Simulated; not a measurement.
# C₂HBr₂F: one molecule under many settings

Aim: run C₂HBr₂F under a spread of inputs, and see what each costs and gives.

Program: an electronic-structure code, Gaussian basis. Level of theory: the settings change from run to run. These are calculated values, not measurements.

**1. The molecule**

The structure was relaxed beforehand with PBE0-D4 in a triple-zeta def2 set.

SMILES `F/C(Br)=C\Br`, 6 atoms, charge 0, spin multiplicity 1.

Atoms are counted from 1 here; the program's logs count them from 0.

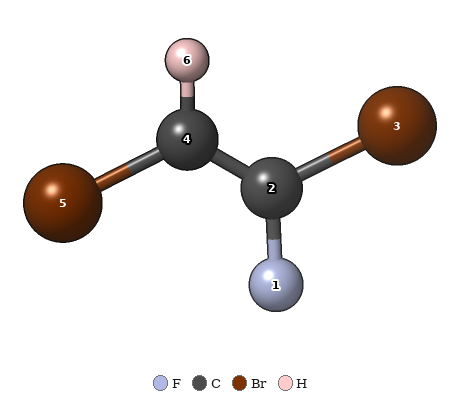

The structure; fluorine light blue, carbon dark grey, bromine brown, hydrogen pink; atoms are numbered from 1 in the order of the file.

**2. RPA/aug-cc-pVDZ**

The input, in.yaml:

```yaml
crystal:
  periodic: [false, false, false]
  atoms:
    - {symbol: F, position_ang: [1.700982, 0.324620, 0.036047]}
    - {symbol: C, position_ang: [0.468655, 0.062312, 0.415137]}
    - {symbol: Br, position_ang: [0.275364, -0.059351, 2.269728]}
    - {symbol: C, position_ang: [-0.539895, -0.100871, -0.423805]}
    - {symbol: Br, position_ang: [-0.327454, 0.024153, -2.272896]}
    - {symbol: H, position_ang: [-1.535553, -0.314863, -0.070409]}
basis:
  gaussian: {orbitals: aug-cc-pVDZ}
hamiltonian: {xc: {name: HF}}
correlation: {method: rpa}
```

Started as:

```sh
> dft run in.yaml --threads 4 --pin off --events-out ev --progress --plain --max-ram 10444MiB
```

Log:

```text
Functional definition: HF
  name "HF"
  cite "Fock, Z. Phys. 61, 126 (1930) doi:10.1007/BF01340294"
  parent pbe
  exchange = exact_x
  correlation = 0
1558 factors; integrals over basis functions are off by at most 6.9e-4 eV
mean field evaluation 1: about -144776.4708 eV, gradient 2.5e1 eV
mean field evaluation 2: about -144776.4819 eV, gradient 2.5e1 eV
mean field evaluation 4: about -144778.2639 eV, gradient 3.4e0 eV
mean field evaluation 8: about -144778.3167 eV, gradient 6.0e-4 eV
mean field -144778.31669673 eV, -5320.5050043370 hartree, gradient 1.5e-6 eV, S^2 0.000000; 0 other end points of the search recorded, 0 dependent functions left out
21 core orbitals not correlated: weight in the atoms' cores, before any rotation towards them, 1.000 or more for the frozen orbitals, at most 0.000 for the correlated occupied ones
reference -144778.31669673 eV, -5320.5050043370 hartree; 25, 25 occupied and 104, 104 virtual orbitals, 1558 factors
Total energy: -144800.58319757 eV, -5321.3232831503 hartree
```

Run time: 2.8 s. Hardware: 4 threads of Intel Xeon at 2.60GHz, shared host; peak memory 0.48 GiB.

**3. CAM-B3LYP/def2-TZVP**

This run has charge -1, multiplicity 2, density fitting with def2-universal-jkfit, D3(BJ) dispersion.

Edit in.yaml of step 2 so:

```diff
@@ -10,4 +10,6 @@
 basis:
-  gaussian: {orbitals: aug-cc-pVDZ}
-hamiltonian: {xc: {name: HF}}
-correlation: {method: rpa}
+  gaussian: {orbitals: def2-TZVP, fitting: {mean_field: def2-universal-jkfit}}
+total_charge: -1
+magnetization: {spin_polarized: true, initial_magnetization: 1}
+hamiltonian: {xc: {name: CAM-B3LYP}, dispersion: d3bj}
+output: {forces: true}
```

The command is unchanged.

Log (excerpt; [...] marks lines left out):

```text
Functional definition: CAM-B3LYP
  name "CAM-B3LYP"
  cite "Yanai, Tew & Handy, Chem. Phys. Lett. 393, 51 (2004) doi:10.1016/j.cplett.2004.06.011"
  cite "Iikura, Tsuneda, Yanai & Hirao, J. Chem. Phys. 115, 3540 (2001) doi:10.1063/1.1383587"
  cite "Becke, Phys. Rev. A 38, 3098 (1988) doi:10.1103/PhysRevA.38.3098"
  cite "Lee, Yang & Parr, Phys. Rev. B 37, 785 (1988) doi:10.1103/PhysRevB.37.785"
  cite "Vosko, Wilk & Nusair, Can. J. Phys. 58, 1200 (1980) doi:10.1139/p80-159"
[...]
  # Exact exchange under (alpha + beta erf(omega r))/r, Becke's under what is left of 1/r.
[...]
777 factors; integrals over basis functions are off by at most 1.6e0 eV
777 factors; integrals over basis functions are off by at most 1.4e-6 eV
[...]
mean field -144904.60735269 eV, -5325.1461003408 hartree, gradient 8.9e-8 eV, S^2 0.754715; 4 other end points of the search recorded, 0 dependent functions left out
[...]
reference -144904.60745801 eV, -5325.1461042111 hartree; 47, 46 occupied and 148, 149 virtual orbitals, 777 factors
Total energy: -144904.74863964 eV, -5325.1512925403 hartree
Atom 0 at     1.700982     0.324620     0.036047 Å, force     1.030312     0.212469    -0.191126 eV/Å
Atom 1 at     0.468655     0.062312     0.415137 Å, force    -2.610503    -0.267514    -5.375933 eV/Å
Atom 2 at     0.275364    -0.059351     2.269728 Å, force     0.001010    -0.277461     6.021272 eV/Å
Atom 3 at    -0.539895    -0.100871    -0.423805 Å, force     1.517833     0.130268     3.910658 eV/Å
Atom 4 at    -0.327454     0.024153    -2.272896 Å, force     0.035339     0.192485    -4.283035 eV/Å
Atom 5 at    -1.535553    -0.314863    -0.070409 Å, force     0.026009     0.009753    -0.081836 eV/Å
Dipole moment:    -0.106755    -0.013960    -0.157484 e Å
```

It took 22 s on 4 threads of Intel Xeon at 2.60GHz, shared host; peak memory 1.2 GiB.

Largest force 6.028 eV/Å, ⟨S²⟩ 0.755.

**4. B2GP-PLYP/aug-cc-pVTZ**

This run has coordinates scaled by 1.12.

The input, in.yaml:

```yaml
crystal:
  periodic: [false, false, false]
  atoms:
    - {symbol: F, position_ang: [1.905099, 0.363574, 0.040372]}
    - {symbol: C, position_ang: [0.524894, 0.069789, 0.464953]}
    - {symbol: Br, position_ang: [0.308408, -0.066473, 2.542095]}
    - {symbol: C, position_ang: [-0.604682, -0.112975, -0.474662]}
    - {symbol: Br, position_ang: [-0.366748, 0.027051, -2.545644]}
    - {symbol: H, position_ang: [-1.719819, -0.352646, -0.078858]}
basis:
  gaussian: {orbitals: aug-cc-pVTZ}
hamiltonian: {xc: {name: B2GP-PLYP}}
```

The command is unchanged.

Log (excerpt; [...] marks lines left out):

```text
Functional definition: B2GP-PLYP
  name "B2GP-PLYP"
  cite "Karton, Tarnopolsky, Lamère, Schatz & Martin, J. Phys. Chem. A 112, 12868 (2008) doi:10.1021/jp801805p"
  cite "Becke, Phys. Rev. A 38, 3098 (1988) doi:10.1103/PhysRevA.38.3098"
  cite "Lee, Yang & Parr, Phys. Rev. B 37, 785 (1988) doi:10.1103/PhysRevB.37.785"
[...]
1734 factors; integrals over basis functions are off by at most 9.0e-4 eV
[...]
mean field -144855.78587435 eV, -5323.3519441041 hartree, gradient 5.6e-6 eV, S^2 0.000000; 0 other end points of the search recorded, 0 dependent functions left out; unrestricted orbitals would lower it
21 core orbitals not correlated: weight in the atoms' cores, before any rotation towards them, 1.000 or more for the frozen orbitals, at most 0.000 for the correlated occupied ones
reference -144855.78600464 eV, -5323.3519488924 hartree; 25, 25 occupied and 233, 233 virtual orbitals, 1734 factors
second order -33.64199860 eV of doubles, -0.00000000 eV of singles
Total energy: -144867.89712414 eV, -5323.7970243247 hartree
```

Wall time 9.5 s (4 threads of Intel Xeon at 2.60GHz, shared host); peak memory 1.1 GiB.

**5. B3LYP5/def2-SVP**

Set apart from the defaults: multiplicity 3, restricted open-shell orbitals, atoms shaken by 0.08 Å.

The input, in.yaml:

```yaml
crystal:
  periodic: [false, false, false]
  atoms:
    - {symbol: F, position_ang: [1.699683, 0.361652, 0.172463]}
    - {symbol: C, position_ang: [0.470176, -0.051412, 0.490605]}
    - {symbol: Br, position_ang: [0.279859, -0.076200, 2.241794]}
    - {symbol: C, position_ang: [-0.561660, -0.104883, -0.421033]}
    - {symbol: Br, position_ang: [-0.214471, -0.047482, -2.234143]}
    - {symbol: H, position_ang: [-1.609871, -0.311815, -0.057569]}
basis:
  gaussian: {orbitals: def2-SVP}
magnetization: {spin_polarized: false, initial_magnetization: 2}
hamiltonian: {xc: {name: B3LYP5}}
output: {forces: true}
```

The command is unchanged.

Log (excerpt; [...] marks lines left out):

```text
Functional definition: B3LYP5
  name "B3LYP5"
  cite "Stephens, Devlin, Chabalowski & Frisch, J. Phys. Chem. 98, 11623 (1994) doi:10.1021/j100096a001"
  cite "Becke, Phys. Rev. A 38, 3098 (1988) doi:10.1103/PhysRevA.38.3098"
  cite "Lee, Yang & Parr, Phys. Rev. B 37, 785 (1988) doi:10.1103/PhysRevB.37.785"
  cite "Vosko, Wilk & Nusair, Can. J. Phys. 58, 1200 (1980) doi:10.1139/p80-159"
[...]
1084 factors; integrals over basis functions are off by at most 1.0e-3 eV
[...]
mean field -144865.77299131 eV, -5323.7189638830 hartree, gradient 1.3e-5 eV, S^2 2.000000; 4 other end points of the search recorded, 0 dependent functions left out
[...]
reference -144865.77321740 eV, -5323.7189721916 hartree; 47, 45 occupied and 64, 66 virtual orbitals, 1084 factors
Total energy: -144865.77321740 eV, -5323.7189721916 hartree
Atom 0 at     1.699683     0.361652     0.172463 Å, force     0.313828     0.772823    -1.104395 eV/Å
Atom 1 at     0.470176    -0.051412     0.490605 Å, force     5.152088    -1.051765     2.134950 eV/Å
Atom 2 at     0.279859    -0.076200     2.241794 Å, force    -0.973983    -0.114252     2.816443 eV/Å
Atom 3 at    -0.561660    -0.104883    -0.421033 Å, force    -5.597432     0.378652    -3.095426 eV/Å
Atom 4 at    -0.214471    -0.047482    -2.234143 Å, force    -0.027648    -0.281702    -0.080164 eV/Å
Atom 5 at    -1.609871    -0.311815    -0.057569 Å, force     1.133146     0.296245    -0.671409 eV/Å
Dipole moment:    -0.254540    -0.039897     0.038559 e Å
```

Wall time 3.6 s (4 threads of Intel Xeon at 2.60GHz, shared host); peak memory 0.51 GiB.

Largest force 6.408 eV/Å, dipole 1.25 D.

**6. HSE06/aug-pcseg-2**

Options: atoms shaken by 0.08 Å, the search for lower states set to light.

The input, in.yaml:

```yaml
crystal:
  periodic: [false, false, false]
  atoms:
    - {symbol: F, position_ang: [1.683756, 0.431487, 0.116468]}
    - {symbol: C, position_ang: [0.434618, -0.094119, 0.446548]}
    - {symbol: Br, position_ang: [0.297938, -0.121190, 2.306995]}
    - {symbol: C, position_ang: [-0.489777, -0.150322, -0.580048]}
    - {symbol: Br, position_ang: [-0.304878, -0.004414, -2.261107]}
    - {symbol: H, position_ang: [-1.360663, -0.353620, -0.123312]}
basis:
  gaussian: {orbitals: aug-pcseg-2}
hamiltonian: {xc: {name: HSE06}}
scf: {lower_state_search: light}
```

The command is unchanged.

Log (excerpt; [...] marks lines left out):

```text
Functional definition: HSE06
  name "HSE06"
  cite "Heyd, Scuseria & Ernzerhof, J. Chem. Phys. 118, 8207 (2003) doi:10.1063/1.1564060"
  cite "Krukau, Vydrov, Izmaylov & Scuseria, J. Chem. Phys. 125, 224106 (2006) doi:10.1063/1.2404663"
  cite "Heyd & Scuseria, J. Chem. Phys. 120, 7274 (2004) doi:10.1063/1.1668634"
  cite "Ernzerhof & Perdew, J. Chem. Phys. 109, 3313 (1998) doi:10.1063/1.476928"
  cite "Perdew, Burke & Ernzerhof, Phys. Rev. Lett. 77, 3865 (1996) doi:10.1103/PhysRevLett.77.3865"
  parent pbe
[...]
  # The whole range is PBE's own exchange, as in plane waves. The composition of these papers is wPBEh.
[...]
1596 factors; their error is unknown
107 factors; integrals over basis functions are off by at most 6.0e-6 eV
[...]
mean field -144880.79618911 eV, -5324.2710562191 hartree, gradient 8.0e-5 eV, S^2 0.000000; 0 other end points of the search recorded, 0 dependent functions left out
reference -144880.79625026 eV, -5324.2710584661 hartree; 46, 46 occupied and 233, 233 virtual orbitals, 1596 factors
Total energy: -144880.79625026 eV, -5324.2710584661 hartree
```

Wall time 4.6 s (4 threads of Intel Xeon at 2.60GHz, shared host); peak memory 0.84 GiB.

**7. BLYP/aug-pcseg-2**

Options: D4 dispersion, the search for lower states set to off.

The input, in.yaml:

```yaml
crystal:
  periodic: [false, false, false]
  atoms:
    - {symbol: F, position_ang: [1.700982, 0.324620, 0.036047]}
    - {symbol: C, position_ang: [0.468655, 0.062312, 0.415137]}
    - {symbol: Br, position_ang: [0.275364, -0.059351, 2.269728]}
    - {symbol: C, position_ang: [-0.539895, -0.100871, -0.423805]}
    - {symbol: Br, position_ang: [-0.327454, 0.024153, -2.272896]}
    - {symbol: H, position_ang: [-1.535553, -0.314863, -0.070409]}
basis:
  gaussian: {orbitals: aug-pcseg-2}
hamiltonian: {xc: {name: BLYP}, dispersion: d4}
scf: {lower_state_search: off}
output: {forces: true}
```

The command is unchanged.

Log (excerpt; [...] marks lines left out):

```text
Functional definition: BLYP
  name "BLYP"
  cite "Becke, Phys. Rev. A 38, 3098 (1988) doi:10.1103/PhysRevA.38.3098"
  cite "Lee, Yang & Parr, Phys. Rev. B 37, 785 (1988) doi:10.1103/PhysRevB.37.785"
[...]
1512 factors; their error is unknown
[...]
mean field -144904.27081292 eV, -5325.1337327323 hartree, gradient 9.2e-7 eV, S^2 0.000000; 0 other end points of the search recorded, 0 dependent functions left out
[...]
reference -144904.27119533 eV, -5325.1337467858 hartree; 46, 46 occupied and 233, 233 virtual orbitals, 1512 factors
Total energy: -144904.65377655 eV, -5325.1478063863 hartree
Atom 0 at     1.700982     0.324620     0.036047 Å, force     1.169664     0.249520    -0.373451 eV/Å
Atom 1 at     0.468655     0.062312     0.415137 Å, force    -0.468164    -0.096876     0.081532 eV/Å
Atom 2 at     0.275364    -0.059351     2.269728 Å, force    -0.088871    -0.057150     0.882281 eV/Å
Atom 3 at    -0.539895    -0.100871    -0.423805 Å, force    -0.539399    -0.117543     0.227794 eV/Å
Atom 4 at    -0.327454     0.024153    -2.272896 Å, force     0.048320     0.046977    -0.832577 eV/Å
Atom 5 at    -1.535553    -0.314863    -0.070409 Å, force    -0.121551    -0.024928     0.014421 eV/Å
Dipole moment:    -0.195057    -0.044275     0.121578 e Å
Checks for a lower state left out: stability, starts, cluster_reference, orbital_swaps, neighbouring_geometries, increment
```

It took 2.3 s on 4 threads of Intel Xeon at 2.60GHz, shared host; peak memory 0.49 GiB.

Largest force 1.253 eV/Å, dipole 1.12 D.

**8. B2GP-PLYP/ANO-RCC-VTZP**

Edit in.yaml of step 7 so:

```diff
@@ -10,5 +10,3 @@
 basis:
-  gaussian: {orbitals: aug-pcseg-2}
-hamiltonian: {xc: {name: BLYP}, dispersion: d4}
-scf: {lower_state_search: off}
-output: {forces: true}
+  gaussian: {orbitals: ANO-RCC-VTZP}
+hamiltonian: {xc: {name: B2GP-PLYP}}
```

The command is unchanged.

Log (excerpt; [...] marks lines left out):

```text
Functional definition: B2GP-PLYP
  name "B2GP-PLYP"
  cite "Karton, Tarnopolsky, Lamère, Schatz & Martin, J. Phys. Chem. A 112, 12868 (2008) doi:10.1021/jp801805p"
  cite "Becke, Phys. Rev. A 38, 3098 (1988) doi:10.1103/PhysRevA.38.3098"
  cite "Lee, Yang & Parr, Phys. Rev. B 37, 785 (1988) doi:10.1103/PhysRevB.37.785"
[...]
1246 factors; integrals over basis functions are off by at most 1.2e-3 eV
[...]
mean field -146605.75094693 eV, -5387.6619743524 hartree, gradient 2.7e-6 eV, S^2 0.000000; 0 other end points of the search recorded, 0 dependent functions left out
21 core orbitals not correlated: weight in the atoms' cores, before any rotation towards them, 1.000 or more for the frozen orbitals, at most 0.000 for the correlated occupied ones
reference -146605.75107322 eV, -5387.6619789936 hartree; 25, 25 occupied and 144, 144 virtual orbitals, 1246 factors
second order -31.40064818 eV of doubles, -0.00000000 eV of singles
Total energy: -146617.05530657 eV, -5388.0774019068 hartree
Relativity: scalar
```

It took 8.5 s on 4 threads of Intel Xeon at 2.60GHz, shared host; peak memory 0.58 GiB.

**9. MP2/aug-pcseg-2**

This run has multiplicity 3, atoms shaken by 0.08 Å, correlated electrons set to outside_noble_gas.

The input, in.yaml:

```yaml
crystal:
  periodic: [false, false, false]
  atoms:
    - {symbol: F, position_ang: [1.688086, 0.241010, -0.054610]}
    - {symbol: C, position_ang: [0.454221, -0.030924, 0.475932]}
    - {symbol: Br, position_ang: [0.256176, -0.031979, 2.347826]}
    - {symbol: C, position_ang: [-0.701011, -0.128233, -0.387515]}
    - {symbol: Br, position_ang: [-0.203088, 0.174664, -2.241258]}
    - {symbol: H, position_ang: [-1.475995, -0.250094, -0.034500]}
basis:
  gaussian: {orbitals: aug-pcseg-2}
magnetization: {spin_polarized: true, initial_magnetization: 2}
hamiltonian: {xc: {name: HF}}
correlation: {method: mp2, electrons: outside_noble_gas}
output: {forces: true}
```

The command is unchanged.

Log (excerpt; [...] marks lines left out):

```text
Functional definition: HF
  name "HF"
  cite "Fock, Z. Phys. 61, 126 (1930) doi:10.1007/BF01340294"
  parent pbe
[...]
1793 factors; integrals over basis functions are off by at most 9.0e-4 eV
[...]
mean field -144777.98267336 eV, -5320.4927292048 hartree, gradient 4.6e-6 eV, S^2 2.043650; 2 other end points of the search recorded, 0 dependent functions left out
31 core orbitals not correlated: weight in the atoms' cores, before any rotation towards them, 1.000 or more for the frozen orbitals, at most 0.000 for the correlated occupied ones
reference -144777.98267336 eV, -5320.4927292048 hartree; 16, 14 occupied and 232, 234 virtual orbitals, 1793 factors
second order -22.69285642 eV of doubles, -0.00000000 eV of singles
[...]
Total energy: -144800.67552978 eV, -5321.3266762964 hartree
Atom 0 at     1.688086     0.241010    -0.054610 Å, force    -1.533051     0.032638     0.960226 eV/Å
Atom 1 at     0.454221    -0.030924     0.475932 Å, force     3.521385    -0.655737     2.047635 eV/Å
Atom 2 at     0.256176    -0.031979     2.347826 Å, force     0.199576     0.406186    -1.069159 eV/Å
Atom 3 at    -0.701011    -0.128233    -0.387515 Å, force    13.381426     2.521405    -9.025976 eV/Å
Atom 4 at    -0.203088     0.174664    -2.241258 Å, force    -1.289772    -0.274908     1.793088 eV/Å
Atom 5 at    -1.475995    -0.250094    -0.034500 Å, force   -14.279564    -2.029585     5.294186 eV/Å
Dipole moment:    -0.236172    -0.032108     0.090565 e Å
```

It took 33 s on 4 threads of Intel Xeon at 2.60GHz, shared host; peak memory 1.5 GiB.

Largest force 16.337 eV/Å, dipole 1.22 D, ⟨S²⟩ 2.044.

**10. rPW86-PBE/def2-mTZVP**

This run has D3(BJ) dispersion, high accuracy, the search for lower states set to light.

The input, in.yaml:

```yaml
crystal:
  periodic: [false, false, false]
  atoms:
    - {symbol: F, position_ang: [1.700982, 0.324620, 0.036047]}
    - {symbol: C, position_ang: [0.468655, 0.062312, 0.415137]}
    - {symbol: Br, position_ang: [0.275364, -0.059351, 2.269728]}
    - {symbol: C, position_ang: [-0.539895, -0.100871, -0.423805]}
    - {symbol: Br, position_ang: [-0.327454, 0.024153, -2.272896]}
    - {symbol: H, position_ang: [-1.535553, -0.314863, -0.070409]}
basis:
  gaussian: {orbitals: def2-mTZVP}
hamiltonian: {xc: {name: rPW86-PBE}, dispersion: d3bj}
accuracy: high
scf: {lower_state_search: light}
```

The command is unchanged.

Log:

```text
Functional definition: rPW86-PBE
  name "rPW86-PBE"
  cite "Murray, Lee & Langreth, J. Chem. Theory Comput. 5, 2754 (2009) doi:10.1021/ct900365q"
  cite "Perdew, Burke & Ernzerhof, Phys. Rev. Lett. 77, 3865 (1996) doi:10.1103/PhysRevLett.77.3865"
  parent pbe
  exchange = rpw86_x
  correlation = pbe_c
2454 factors; integrals over basis functions are off by at most 1.5e-8 eV
mean field evaluation 1: about -144945.0000 eV, gradient 6.8e1 eV
mean field evaluation 2: about -144919.0986 eV, gradient 1.1e2 eV
mean field evaluation 4: about -144954.4929 eV, gradient 1.3e1 eV
mean field evaluation 8: about -144954.7870 eV, gradient 3.9e-1 eV
mean field evaluation 16: about -144954.7873 eV, gradient 4.8e-5 eV
mean field -144954.78729839 eV, -5326.9901793322 hartree, gradient 6.1e-8 eV, S^2 0.000000; 0 other end points of the search recorded, 0 dependent functions left out
reference -144954.78730884 eV, -5326.9901797161 hartree; 46, 46 occupied and 86, 86 virtual orbitals, 2454 factors
Total energy: -144954.95114512 eV, -5326.9962005882 hartree
```

Wall time 6 s (4 threads of Intel Xeon at 2.60GHz, shared host); peak memory 0.52 GiB.

**11. The runs in one table**

| level | charge | multiplicity | geometry | functions | energy (eV) | time |
| --- | --- | --- | --- | --- | --- | --- |
| RPA/aug-cc-pVDZ | 0 | 1 | relaxed | 150 | -144800.583 | 2.8 s |
| CAM-B3LYP/def2-TZVP | -1 | 2 | relaxed | 195 | -144904.749 | 22 s |
| B2GP-PLYP/aug-cc-pVTZ | 0 | 1 | scaled | 279 | -144867.897 | 9.5 s |
| B3LYP5/def2-SVP | 0 | 3 | shaken | 111 | -144865.773 | 3.6 s |
| HSE06/aug-pcseg-2 | 0 | 1 | shaken | 279 | -144880.796 | 4.6 s |
| BLYP/aug-pcseg-2 | 0 | 1 | relaxed | 279 | -144904.654 | 2.3 s |
| B2GP-PLYP/ANO-RCC-VTZP | 0 | 1 | relaxed | 190 | -146617.055 | 8.5 s |
| MP2/aug-pcseg-2 | 0 | 3 | shaken | 279 | -144800.676 | 33 s |
| rPW86-PBE/def2-mTZVP | 0 | 1 | relaxed | 132 | -144954.951 | 6 s |

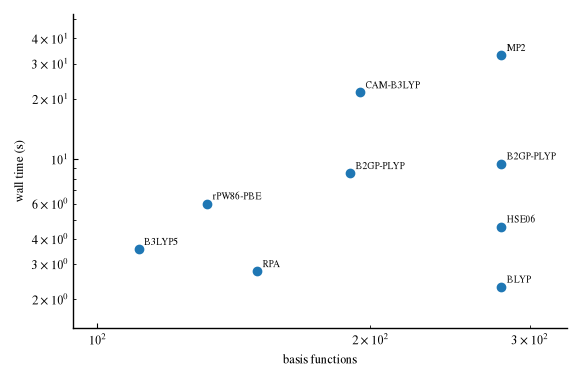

Wall time against the number of basis functions (shared host).

**12. Summary of results**

| quantity | value |
| --- | --- |
| runs | 9 |
| quickest | BLYP/aug-pcseg-2, 2.3 s |
| slowest | MP2/aug-pcseg-2, 33 s |
| spread of total energies, same state and geometry | 1816.5 eV |

**Reading.** MP2/aug-pcseg-2 took 14 times as long as BLYP/aug-pcseg-2. The jobs differ in tasks and options as well as level. The totals spread over 1816 eV; they can't be compared across methods or bases. Some of these runs are scalar-relativistic and others not, which shifts the totals of all-electron atoms past neon by several eV an atom and more; core potentials, where a basis has them, take the core out of the total altogether. At the PBE0-D4/def2-TZVP geometry and in the same state, the sound runs without point charges leave forces up to 1.25 eV/Å (BLYP/aug-pcseg-2).
